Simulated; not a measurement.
# What the image correction does: H_i in AlP

An H interstitial, placed behind a P atom, on its antibonding side (H_i) in AlP (F4̄3m), in a supercell of 54 atoms. The total energies were computed with r²SCAN. The same total energies are turned into formation energies twice: with the image charges screened by the host's static dielectric constant, and with no screening of the image charge.

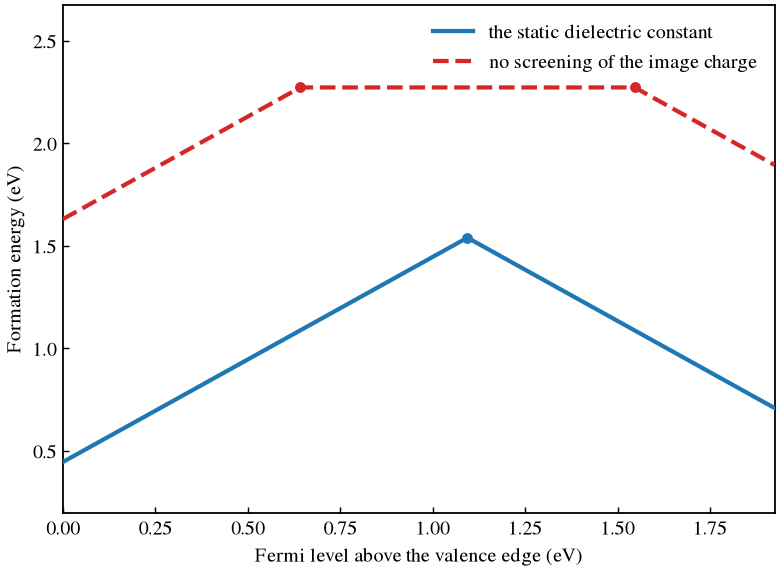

| charge state | static dielectric constant (eV) | no screening of the image charge (eV) | difference (eV) |
| --- | --- | --- | --- |
| +1 | 0.45 | 1.63 | 1.18 |
| 0 | 2.27 | 2.27 | 0.00 |
| −1 | 2.63 | 3.82 | 1.19 |

The image correction then takes the full Coulomb energy of point charges in vacuum; the state −1 shifts up by 1.19 eV, while the neutral one stays. The lowest states through the gap then read +1 → 0 → −1 in place of +1 → −1. Energies are for the Fermi level at the valence edge, with pure elements as references.

Measured cost of this study's runs, whether or not they are used above, all on 4 threads of Arm Neoverse V1, shared host:

| run | level | formula | atoms | charge | k-mesh | cutoff | runs | wall time |
| --- | --- | --- | --- | --- | --- | --- | --- | --- |
| relaxation of atoms | r2SCAN | Al27P27H | 55 | -1 | 2×2×2 | 500 eV | 1 | 12 min |
| relaxation of atoms | r2SCAN, spin-polarised | Al27P27H | 55 | 0 | 2×2×2 | 500 eV | 1 | 10 min |
| relaxation of atoms | r2SCAN | Al27P27H | 55 | +1 | 2×2×2 | 500 eV | 1 | 10 min |
| relaxation of atoms | r2SCAN | AlP | 2 | 0 | 6×6×6 | 500 eV | 1 | 1.7 s |
| SCF, from a saved state | r2SCAN | Al27P27H | 55 | -1 | 2×2×2 | 500 eV | 1 | 48 s |
| SCF, from a saved state | r2SCAN, spin-polarised | Al27P27H | 55 | 0 | 2×2×2 | 500 eV | 2 | 3.4 to 3.7 min each |
| SCF and fields at the nuclei, from a saved state | r2SCAN, spin-polarised | Al27P27H | 55 | 0 | 2×2×2 | 500 eV | 1 | 95 s |
| SCF, from a saved state | r2SCAN | Al27P27H | 55 | +1 | 2×2×2 | 500 eV | 1 | 48 s |
| SCF and bands | r2SCAN | AlP | 2 | 0 | 6×6×6 | 500 eV | 1 | 2.7 s |
| place-levels (post-processing) | r2SCAN | Al27P27H | 55 | 0 | – | – | 1 | 0.3 s |
| place-levels (post-processing) (altered settings) | r2SCAN | Al27P27H | 55 | 0 | – | – | 1 | 0.3 s |

Each time is that of one step. Some steps read the files of earlier runs, which need not all be listed here.
